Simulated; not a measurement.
# PtSe₂: crystal structure

Sudovikovite (PtSe₂), trigonal, space group P3̄m1 (No. 164); a = 3.741 Å and c = 4.763 Å. Cell and atoms were relaxed with LDA.

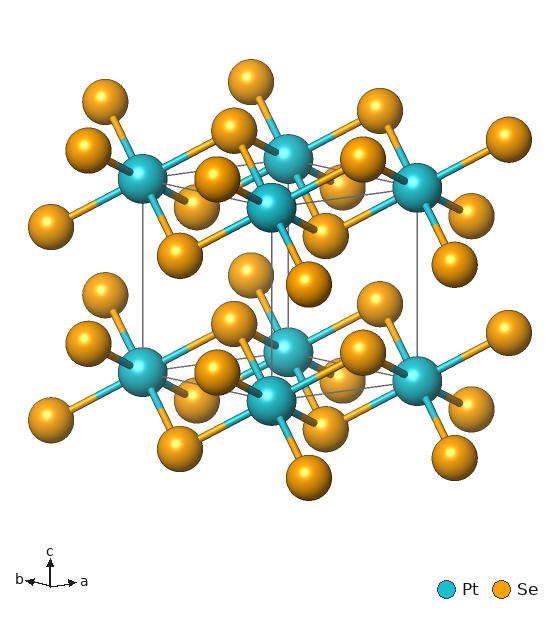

The frame is the conventional cell. Atoms beyond the cell are drawn where they complete the neighbours of those inside.

**How many Se atoms surround each Pt, and how are they arranged?** Six Se, at the corners of a distorted octahedron, 2.50 Å away.

**And seen from Se: to which atoms is it bound?** To three Pt.

**Which formula do these two numbers give?** Each Pt has 6 bonds to Se and each Se has 3 to Pt, so there are 6/3 = 2 Se for each Pt: PtSe₂.

The run (cell relaxation, LDA, PtSe2, 3 atoms, k-mesh 15×15×8, cutoff 420 eV) took 87 s on 2 threads of Intel Xeon at 2.60GHz (Ice Lake), shared host.
